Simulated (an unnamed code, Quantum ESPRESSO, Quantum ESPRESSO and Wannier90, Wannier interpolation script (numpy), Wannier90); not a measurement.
# SbAs: spin Hall conductivity from Wannier functions

How well does SbAs turn a charge current into a spin current?

Method: PBE, plane waves, spinors with spin–orbit coupling; Wannier interpolation, in Quantum ESPRESSO and Wannier90.

## (1) The starting structure

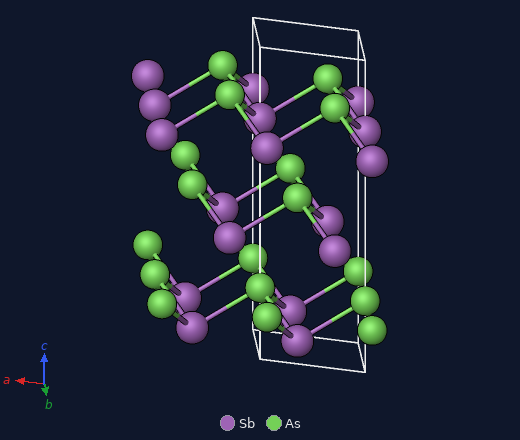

The cell as given, from a free direction (antimony purple, arsenic green). 2×2×1 cells are drawn. This picture shows the conventional cell, with its axes. Bonds to atoms that aren't drawn are left out. Some periodic images of atoms are drawn too.

The cell is taken from the Materials Project. The cell comes from a database of computed structures and need not be a phase that has been made.

## (2) The state with spin–orbit coupling

A spin Hall current needs spin–orbit coupling here, so the states are spinors from the start. The run fixes the density and the energy scale for the windows of the Wannier step.

Contents of scf.in:

```
&control
  calculation = 'scf', prefix = 'w', outdir = './tmp', pseudo_dir = './pseudo'
/
&system
  ibrav = 0, nat = 2, ntyp = 2
  ecutwfc = 57
  occupations = 'smearing', smearing = 'mv', degauss = 0.009996
  nbnd = 39
  noncolin = .true., lspinorb = .true.
/
&electrons
  conv_thr = 1e-09, mixing_beta = 0.4, mixing_mode = 'plain', electron_maxstep = 100
/
CELL_PARAMETERS angstrom
 2.03271412 1.17358805 3.71659430
 -2.03271412 1.17358805 3.71659430
 0.00000000 -2.34717609 3.71659430
ATOMIC_SPECIES
 Sb 1.0 Sb.upf
 As 1.0 As.upf
ATOMIC_POSITIONS crystal
 Sb 0.22909841 0.22909841 0.22909841
 As 0.77089959 0.77089959 0.77089959
K_POINTS automatic
 6 6 6 0 0 0
```

On the command line:

```console
$ OMP_NUM_THREADS=1 mpirun -n 4 pw.x -nk 4 -in scf.in > scf.out
```

The program printed:

```text
[excerpt: banner, timings and solver notes left out]
Program PWSCF v.7.5 starts
     bravais-lattice index     =            0
     lattice parameter (alat)  =       8.3067  a.u.
     unit-cell volume          =     358.9922 (a.u.)^3
     number of atoms/cell      =            2
     number of atomic types    =            2
     number of electrons       =        30.00
     number of Kohn-Sham states=           39
     kinetic-energy cutoff     =      57.0000  Ry
     charge density cutoff     =     228.0000  Ry
     scf convergence threshold =      1.0E-09
     mixing beta               =       0.4000
     number of iterations used =            8  plain     mixing
     Exchange-correlation= PBE
                           (   1   4   3   4   0   0   0)
     Non magnetic calculation with spin-orbit
     celldm(1)=   8.306697  celldm(2)=   0.000000  celldm(3)=   0.000000
     celldm(4)=   0.000000  celldm(5)=   0.000000  celldm(6)=   0.000000
     crystal axes: (cart. coord. in units of alat)
               a(1) = (   0.462431   0.266985   0.845504 )
               a(2) = (  -0.462431   0.266985   0.845504 )
               a(3) = (   0.000000  -0.533969   0.845504 )
     reciprocal axes: (cart. coord. in units 2 pi/alat)
               b(1) = (  1.081243  0.624256  0.394242 )
               b(2) = ( -1.081243  0.624256  0.394242 )
               b(3) = (  0.000000 -1.248512  0.394242 )
     PseudoPot. # 1 for Sb read from file:
     ./pseudo/Sb.upf
     Pseudo is Norm-conserving + core correction, Zval = 15.0
     Generated using ONCVPSP code by D. R. Hamann
     PseudoPot. # 2 for As read from file:
     ./pseudo/As.upf
     Pseudo is Norm-conserving + core correction, Zval = 15.0
     Generated using ONCVPSP code by D. R. Hamann
     atomic species   valence    mass     pseudopotential
     Sb               15.00     1.00000     Sb( 1.00)
     As               15.00     1.00000     As( 1.00)
      6 Sym. Ops. (no inversion) found
   Cartesian axes
     site n.     atom                  positions (alat units)
         1        Sb     tau(   1) = (   0.0000000   0.0000000   0.5811108  )
         2        As     tau(   2) = (  -0.0000000   0.0000000   1.9553960  )
     number of k points=    32  Marzari-Vanderbilt smearing, width (Ry)=  0.0100
                       cart. coord. in units 2pi/alat
        k(    1) = (   0.0000000   0.0000000   0.0000000), wk =   0.0046296
        k(    2) = (   0.0000000  -0.2080853   0.0657070), wk =   0.0277778
[... cut ...]
   -25.8015 -25.8015 -19.8906 -19.8906 -19.8692 -19.8686 -18.6579 -18.6576
   -18.6419 -18.6418 -18.6271 -18.6266  -1.2699  -1.2575   1.2332   1.2378
     4.9783   5.0402   7.3618   7.3757   8.2617   8.3105  12.4433  12.4676
    12.9564  12.9594  15.5251  15.5611  16.0696  16.0762  18.1902
          k = 0.9010 0.5202-0.2628 (  2608 PWs)   bands (ev):
   -26.5316 -26.5315 -26.5267 -26.5266 -25.8084 -25.8084 -25.8038 -25.8038
   -25.7960 -25.7958 -19.8872 -19.8872 -19.8657 -19.8650 -18.6560 -18.6559
   -18.6351 -18.6350 -18.6266 -18.6258  -1.9238  -1.9154   1.3499   1.3549
     6.5640   6.6620   7.8774   7.9024   9.0865   9.1680  11.9009  12.0455
    12.3328  12.3876  13.5852  13.7243  16.3027  16.3253  19.2214
          k = 0.9010 0.3121-0.1971 (  2620 PWs)   bands (ev):
   -26.5505 -26.5504 -26.5377 -26.5376 -25.8279 -25.8278 -25.8159 -25.8159
   -25.8085 -25.8084 -19.8916 -19.8907 -19.8690 -19.8682 -18.6595 -18.6583
   -18.6404 -18.6397 -18.6284 -18.6276  -1.4166  -1.4028   1.3620   1.3688
     5.3263   5.4360   6.2760   6.3850   9.7960   9.8475  11.0558  11.1003
    14.3579  14.5028  14.5720  14.6977  16.9233  16.9457  17.1856
          k = 0.0000 0.0000-0.5914 (  2596 PWs)   bands (ev):
   -26.5216 -26.5216 -26.5077 -26.5077 -25.8038 -25.8038 -25.7815 -25.7815
   -25.7787 -25.7787 -19.8819 -19.8819 -19.8631 -19.8631 -18.6512 -18.6512
   -18.6294 -18.6294 -18.6262 -18.6262  -2.1118  -2.1118   1.0978   1.0978
     8.6155   8.6155   8.9440   8.9440   9.6402   9.6402  10.8049  10.8049
    11.1762  11.1762  11.7967  11.7967  17.5331  17.5331  19.9494
     the Fermi energy is    10.2216 ev
!    total energy              =    -393.60461860 Ry
     estimated scf accuracy    <          8.5E-10 Ry
     smearing contrib. (-TS)   =      -0.00006690 Ry
     internal energy E=F+TS    =    -393.60455169 Ry
     The total energy is F=E-TS. E is the sum of the following terms:
     one-electron contribution =    -183.39996891 Ry
     hartree contribution      =     106.53476345 Ry
     xc contribution           =     -92.73791657 Ry
     ewald contribution        =    -224.00142966 Ry
     convergence has been achieved in   9 iterations
     XML data file, charge density, pseudopotentials, collected wavefunctions
     Called by init_run:
     Called by electrons:
     Called by c_bands:
     Called by *egterg:
     Called by h_psi:
                                        0.00s GPU  (     381 calls)
     General routines
     Parallel routines
=------------------------------------------------------------------------------=
   JOB DONE.
=------------------------------------------------------------------------------=
=------------------------------------------------------------------------------=
   JOB DONE.
=------------------------------------------------------------------------------=
```

Elapsed: 26 s, on 4 MPI ranks of Arm Neoverse V2, shared host; 1.7 min of CPU time.

Read from the output:

| Item | Value |
| --- | --- |
| Fermi energy | 10.22 eV |

The run, held to time reversal, converged; its Fermi energy lies at 10.22 eV on this program's zero.

## (3) Reference path

A path that lies mostly off the mesh serves as the test of the interpolation.

Contents of bands.in:

```
&control
  calculation = 'bands', prefix = 'w', outdir = './tmp', pseudo_dir = './pseudo', verbosity = 'low'
/
&system
  ibrav = 0, nat = 2, ntyp = 2
  ecutwfc = 57
  occupations = 'smearing', smearing = 'mv', degauss = 0.009996
  nbnd = 39
  noncolin = .true., lspinorb = .true.
/
&electrons
  conv_thr = 1e-09, mixing_beta = 0.4, mixing_mode = 'plain', electron_maxstep = 100, diago_full_acc = .true.
/
CELL_PARAMETERS angstrom
 2.03271412 1.17358805 3.71659430
 -2.03271412 1.17358805 3.71659430
 0.00000000 -2.34717609 3.71659430
ATOMIC_SPECIES
 Sb 1.0 Sb.upf
 As 1.0 As.upf
ATOMIC_POSITIONS crystal
 Sb 0.22909841 0.22909841 0.22909841
 As 0.77089959 0.77089959 0.77089959
K_POINTS crystal_b
6
 0.00000000 0.00000000 0.00000000 10
 -0.50000000 -0.50000000 -0.50000000 10
 -0.23314036 -0.76685964 -0.50000000 10
 0.23314036 -0.50000000 -0.23314036 10
 -0.00000000 -0.50000000 -0.00000000 10
 0.00000000 0.00000000 0.00000000 10
```

On the command line:

```console
$ OMP_NUM_THREADS=1 mpirun -n 4 pw.x -nk 4 -in bands.in > bands.out
```

The program printed:

```text
[excerpt: banner, timings and solver notes left out]
[banner, memory and clock lines left out]
     bravais-lattice index     =            0
     lattice parameter (alat)  =       8.3067  a.u.
     unit-cell volume          =     358.9922 (a.u.)^3
     number of atoms/cell      =            2
     number of atomic types    =            2
     number of electrons       =        30.00
     number of Kohn-Sham states=           39
     kinetic-energy cutoff     =      57.0000  Ry
     charge density cutoff     =     228.0000  Ry
     Exchange-correlation= PBE
[...]
12.9124  12.9734  13.2890  13.2917  16.1848  16.1877  16.3853
          k = 0.0000 0.0000 0.0000 (  2597 PWs)   bands (ev):
   -26.5415 -26.5415 -26.4978 -26.4978 -25.8261 -25.8261 -25.7798 -25.7798
   -25.7730 -25.7730 -19.8907 -19.8907 -19.8581 -19.8581 -18.6619 -18.6619
   -18.6299 -18.6299 -18.6207 -18.6207  -3.3141  -3.3141   4.7295   4.7295
     7.8845   7.8845   8.4215   8.4215   8.6415   8.6415  12.0830  12.0830
    12.9935  12.9935  13.3583  13.3583  16.3990  16.3990  16.4400
     XML data file, pseudopotentials, collected wavefunctions
                                        0.00s GPU  (    1314 calls)
                                        0.00s GPU  (    1314 calls)
```

Elapsed: 41 s, on 4 MPI ranks.

## (4) States on the Wannier mesh

This interface needs every point of a uniform mesh, without symmetry, and many empty states for the outer window.

Contents of nscf.in:

```
&control
  calculation = 'nscf', prefix = 'w', outdir = './tmp', pseudo_dir = './pseudo', verbosity = 'low'
/
&system
  ibrav = 0, nat = 2, ntyp = 2
  ecutwfc = 57
  occupations = 'smearing', smearing = 'mv', degauss = 0.009996
  nbnd = 46
  noncolin = .true., lspinorb = .true.
  nosym = .true., noinv = .true.
/
&electrons
  conv_thr = 1e-09, mixing_beta = 0.4, mixing_mode = 'plain', electron_maxstep = 100, diago_full_acc = .true.
/
CELL_PARAMETERS angstrom
 2.03271412 1.17358805 3.71659430
 -2.03271412 1.17358805 3.71659430
 0.00000000 -2.34717609 3.71659430
ATOMIC_SPECIES
 Sb 1.0 Sb.upf
 As 1.0 As.upf
ATOMIC_POSITIONS crystal
 Sb 0.22909841 0.22909841 0.22909841
 As 0.77089959 0.77089959 0.77089959
K_POINTS crystal
64
 0.0000000000 0.0000000000 0.0000000000 0.01562500
 0.0000000000 0.0000000000 0.2500000000 0.01562500
 0.0000000000 0.0000000000 0.5000000000 0.01562500
 ... (the rest of the uniform mesh)
```

On the command line:

```console
$ OMP_NUM_THREADS=1 mpirun -n 4 pw.x -nk 4 -in nscf.in > nscf.out
```

The program printed:

```text
[excerpt: banner, timings and solver notes left out]
[banner, memory and clock lines left out]
     bravais-lattice index     =            0
     lattice parameter (alat)  =       8.3067  a.u.
     unit-cell volume          =     358.9922 (a.u.)^3
     number of atoms/cell      =            2
     number of atomic types    =            2
     number of electrons       =        30.00
     number of Kohn-Sham states=           46
     kinetic-energy cutoff     =      57.0000  Ry
     charge density cutoff     =     228.0000  Ry
[...]
-25.7837 -25.7837 -19.8894 -19.8890 -19.8628 -19.8628 -18.6585 -18.6585
   -18.6359 -18.6355 -18.6226 -18.6226  -2.8404  -2.8404   2.7422   2.7422
     8.3732   8.3732   8.7477   8.7485   9.2480   9.2480  11.6257  11.6257
    12.1438  12.1485  12.1612  12.1612  16.0638  16.0638  17.3589  17.3656
    17.3656  17.3726  20.3816  20.3816  20.8042  20.8042
     the Fermi energy is     9.9026 ev
     (compare with:    10.2216 eV, computed in scf)
     XML data file, pseudopotentials, collected wavefunctions
                                        0.00s GPU  (     990 calls)
                                        0.00s GPU  (     990 calls)
```

Wall time 61 s (4 MPI ranks); 4.1 min of CPU time.

## (5) The interface to Wannier90

Overlaps between neighbouring points give spreads and the position operator; the spin matrices serve the spin current.

Contents of pw2wan.in:

```
&inputpp
  outdir = './tmp', prefix = 'w', seedname = 'w'
  write_mmn = .true., write_amn = .true., write_spn = .true., spn_formatted = .true.
/
```

On the command line:

```console
$ OMP_NUM_THREADS=1 mpirun -n 4 pw2wannier90.x -in pw2wan.in > pw2wannier90.out
```

The program printed:

```text
[excerpt: banner, timings and solver notes left out]
[banner, memory and clock lines left out]
     Reading nscf_save data
     ./tmp/w.save/
     IMPORTANT: XC functional enforced from input :
     Exchange-correlation= PBE
                           (   1   4   3   4   0   0   0)
     Any further DFT definition will be discarded
     Please, verify this is what you really want
     Reading collected, re-writing distributed wavefunctions
      Spin CASE ( non-collinear )
  Wannier mode is: standalone
  -----------------
  *** Reading nnkp
  -----------------
[...]
0.000000    0.000000    0.581115  1  1  1    1.000000
[... cut ...]
  *** Compute  A projections
  Number of local k points =       64
  AMN calculated
  ---------------
  *** Compute  M
  ---------------
  Number of local k points =       64
  MMN calculated
  ------------------
  *** Compute  Spin
  ------------------
  Number of local k points =       64
  SPIN calculated
  *** Orbital terms are not computed
  *** SHC terms are not computed
  ----------------
  *** Write bands
  ----------------
  *** Plot info is not printed
  *** Parity info is not printed
  ------------
  *** Stop pp
  ------------
     Internal routines:
     Internal routines:
```

Run time: 9.7 s. Hardware: 4 MPI ranks.

## (6) Wannier90

The subspace is chosen for smoothness across the zone with the frozen states kept; with no localisation steps the functions are the projections of the trial orbitals on that subspace.

Contents of w.win:

```
num_wann = 16
num_bands = 26
exclude_bands = 1-20
dis_win_max = 18.27
dis_froz_max = 11.31
dis_num_iter = 40
dis_conv_tol = 1e-7
dis_mix_ratio = 0.8
num_iter = 0
conv_tol = 1e-6
conv_window = 4
num_print_cycles = 50
guiding_centres = true
spinors = true
spn_formatted = true
write_u_matrices = true
begin projections
f=0.229098,0.229098,0.229098:s;p
f=0.770900,0.770900,0.770900:s;p
end projections
begin unit_cell_cart
ang
 2.03271412 1.17358805 3.71659430
 -2.03271412 1.17358805 3.71659430
 0.00000000 -2.34717609 3.71659430
end unit_cell_cart
begin atoms_frac
Sb 0.22909841 0.22909841 0.22909841
As 0.77089959 0.77089959 0.77089959
end atoms_frac
mp_grid = 4 4 4
begin kpoints
 0.0000000000 0.0000000000 0.0000000000
 0.0000000000 0.0000000000 0.2500000000
 0.0000000000 0.0000000000 0.5000000000
 ... (the rest of the uniform mesh)
end kpoints
```

On the command line:

```console
$ OMP_NUM_THREADS=1 mpirun -n 4 wannier90.x w > wannier90.out
```

The program printed:

```text
[excerpt: banners, tables of k-points and intermediate centres left out]
                                    SYSTEM
                                    ------
                              Lattice Vectors (Ang)
                    a_1     2.032714   1.173588   3.716594
                    a_2    -2.032714   1.173588   3.716594
                    a_3     0.000000  -2.347176   3.716594
                   Unit Cell Volume:      53.19715  (Ang^3)
                        Reciprocal-Space Vectors (Ang^-1)
                    b_1     1.545516   0.892304   0.563525
                    b_2    -1.545516   0.892304   0.563525
                    b_3    -0.000000  -1.784608   0.563525
 *----------------------------------------------------------------------------*
 |   Site       Fractional Coordinate          Cartesian Coordinate (Ang)     |
 +----------------------------------------------------------------------------+
 | sb   1   0.22910   0.22910   0.22910   |    0.00000   0.00000   2.55440    |
 | as   1   0.77090   0.77090   0.77090   |   -0.00000   0.00000   8.59536    |
 *----------------------------------------------------------------------------*
                                ------------
                                K-POINT GRID
                                ------------
             Grid size =  4 x  4 x  4      Total points =   64
 *---------------------------------- MAIN ------------------------------------*
 |  Number of Wannier Functions               :                16             |
 |  Number of Objective Wannier Functions     :                16             |
 |  Number of input Bloch states              :                26             |
[... cut ...]
                   ------------------------------------------
 +---------------------------------------------------------------------+<-- DIS
 |  Iter     Omega_I(i-1)      Omega_I(i)      Delta (frac.)    Time   |<-- DIS
 +---------------------------------------------------------------------+<-- DIS
[... further iterations ...]
             <<<      Delta < 1.000E-07  over  3 iterations     >>>
             <<< Disentanglement convergence criteria satisfied >>>
        Final Omega_I    22.27772080 (Ang^2)
 +----------------------------------------------------------------------------+
 Writing checkpoint file w.chk... done
 *------------------------------- WANNIERISE ---------------------------------*
[... further iterations ...]
 | Iter  Delta Spread     RMS Gradient      Spread (Ang^2)  |<-- CONV
 +--------------------------------------------------------------------+<-- CONV
 Initial State
      0     0.328E+02     0.0000000000       32.7792369768  <-- CONV
 Final State
  WF centre and spread    1  ( -0.000000, -0.000000,  2.543741 )     1.53223641
  WF centre and spread    2  ( -0.000000, -0.000000,  2.543741 )     1.53223641
  WF centre and spread    3  (  0.000000, -0.000000,  2.553978 )     2.47392801
  WF centre and spread    4  (  0.000000, -0.000000,  2.553978 )     2.47392801
  WF centre and spread    5  ( -0.000000, -0.071327,  2.628350 )     2.50099241
  WF centre and spread    6  ( -0.000000, -0.071327,  2.628350 )     2.50099241
  WF centre and spread    7  (  0.000000,  0.074765,  2.628316 )     2.50105200
  WF centre and spread    8  (  0.000000,  0.074765,  2.628316 )     2.50105200
  WF centre and spread    9  ( -0.000000, -0.000000,  8.602331 )     1.19729251
  WF centre and spread   10  (  0.000000,  0.000000,  8.602331 )     1.19729251
  WF centre and spread   11  (  0.000000, -0.000000,  8.601593 )     2.01696909
  WF centre and spread   12  ( -0.000000, -0.000000,  8.601593 )     2.01696909
  WF centre and spread   13  (  0.000000,  0.061327,  8.569326 )     2.08355685
  WF centre and spread   14  (  0.000000,  0.061327,  8.569326 )     2.08355685
  WF centre and spread   15  ( -0.000000, -0.063585,  8.569345 )     2.08359120
  WF centre and spread   16  ( -0.000000, -0.063585,  8.569345 )     2.08359120
  Sum of centres and spreads (  0.000000,  0.002361, 89.393958 )    32.77923698
         Spreads (Ang^2)       Omega I      =    22.277720804
        ================       Omega D      =     0.058406565
                               Omega OD     =    10.443109607
    Final Spread (Ang^2)       Omega Total  =    32.779236977
 Writing checkpoint file w.chk... done
 *---------------------------------------------------------------------------*
 |                               PLOTTING                                    |
 *---------------------------------------------------------------------------*
 All done: wannier90 exiting
```

Numbers from this step:

```
gauge-invariant spread : 22.28 Å²
diagonal spread        : 0.05841 Å²
off-diagonal spread    : 10.44 Å²
total spread           : 32.78 Å²
```

(Part 1 of 3 ends here.)

[Logs and program files are shortened in this print: banners, set-up blocks, solver, clock and traceback lines can be left out without a mark of their own.]

[Logs are printed without paths, hosts, clocks, repeated set-up lines and the standing remarks that a program may print on its own settings, such as how far it seeks lower states.]

[Hosts, paths, dates, database ids (printed as entryN), source tags and the programs' standing remarks are cut or masked in the printed files.]

[Where a cell is said to come from a database of computed structures, the database is the Materials Project.]

[Lattice constants of own cells that a recipe calls measured were typed without a cited source.]
